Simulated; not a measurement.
# The two refractive indices of BN

BN in the hexagonal space group P6₃mc, a = 2.536 Å and c = 4.199 Å. The program computed the response with PBE, for independent particles, on a mesh of 15 × 15 × 8 k-points.

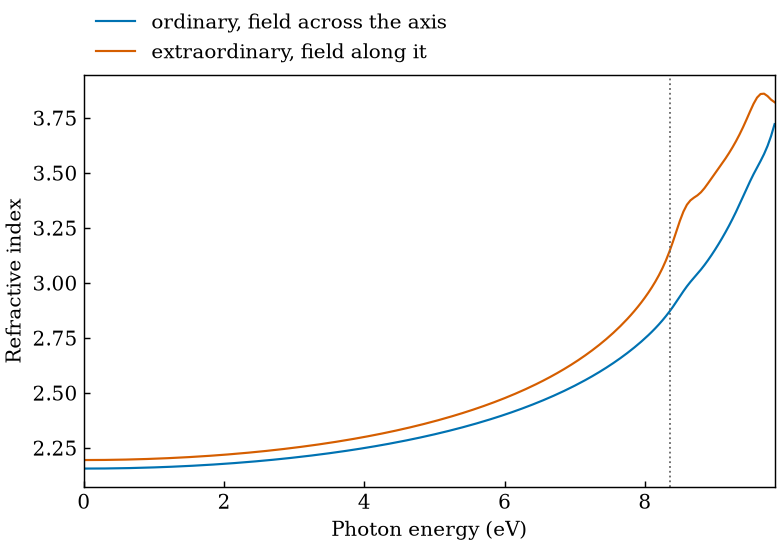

| photon energy (eV) | ordinary | extraordinary | difference |
| --- | --- | --- | --- |
| 0 | 2.157 | 2.195 | 0.038 |
| 1 | 2.162 | 2.201 | 0.039 |
| 2 | 2.178 | 2.220 | 0.042 |
| 3 | 2.207 | 2.252 | 0.045 |
| 4 | 2.250 | 2.300 | 0.050 |

In this calculation the crystal is optically positive below the gap: light polarised along the optic axis sees the higher index, and the difference far below the gap is 0.038. At 8.3 eV, just below the smallest vertical gap on the mesh of 8.36 eV, it is 0.253. The dotted line marks that gap. The run leaves out local fields, which act differently on the two directions, so the difference may come out otherwise with them.

Small bumps, above all near the onset, can be left over from the k-mesh. Excitons, which would raise the index near the gap, are left out. The smallest gap of all, 5.42 eV on the mesh, is indirect; the weak absorption that sets in there needs phonons and is missing here. PBE as a rule gives too small a gap, and with it too large a refractive index. BN forms this wurtzite structure only under pressure.

The run (SCF and optical response, PBE, BN, 4 atoms, k-mesh 10×10×5, cutoff 420 eV, dense mesh 15×15×8) took 11 s on 4 threads of Arm Neoverse V2, shared host.
